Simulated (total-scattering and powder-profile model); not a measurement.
# Preferred orientation in the powder pattern of LiTiP₂O₇

LiTiP₂O₇, triclinic, space group P1̄ (No. 2); a = 6.401 Å, b = 6.522 Å, c = 6.836 Å, α = 82.8°, β = 66.8° and γ = 80.4° (computed by DFT). The lines were simulated for Cu Kα₁ and Kα₂ radiation, once for crystallites that point in all directions alike and once for a sample with a preferred orientation. Lines that stand closer than their width are drawn as one, and each pattern is scaled to its own strongest.

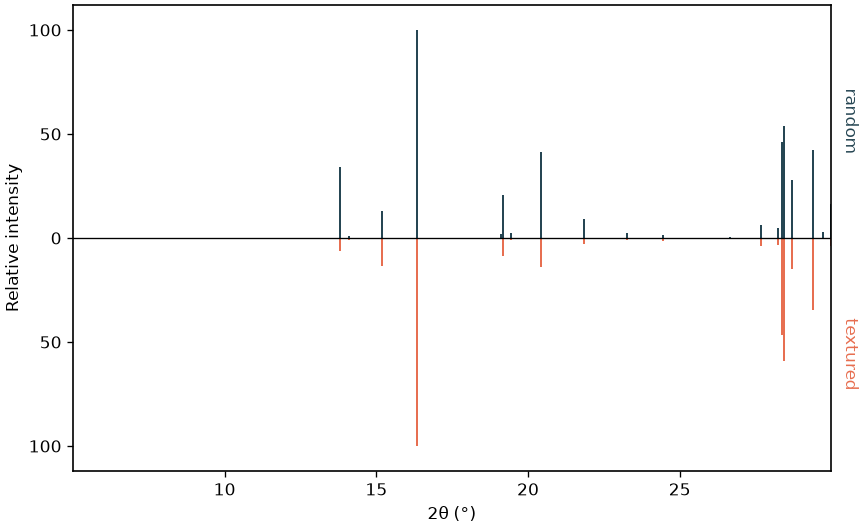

(010) at 13.8° changes most, from 34 % to 6 % of the strongest peak. The texture follows the March–Dollase function with parameter 1.5, over 1: crystallites lie mostly with (010) planes standing on the sample's surface, as needles do, and reflections of planes near to (010) lose. All lines stay in place. Only the intensities mislead, for instance when they are used to find atomic positions or phase fractions. The structure is taken as given: this run doesn't tell whether it is the form that the compound takes at room conditions.
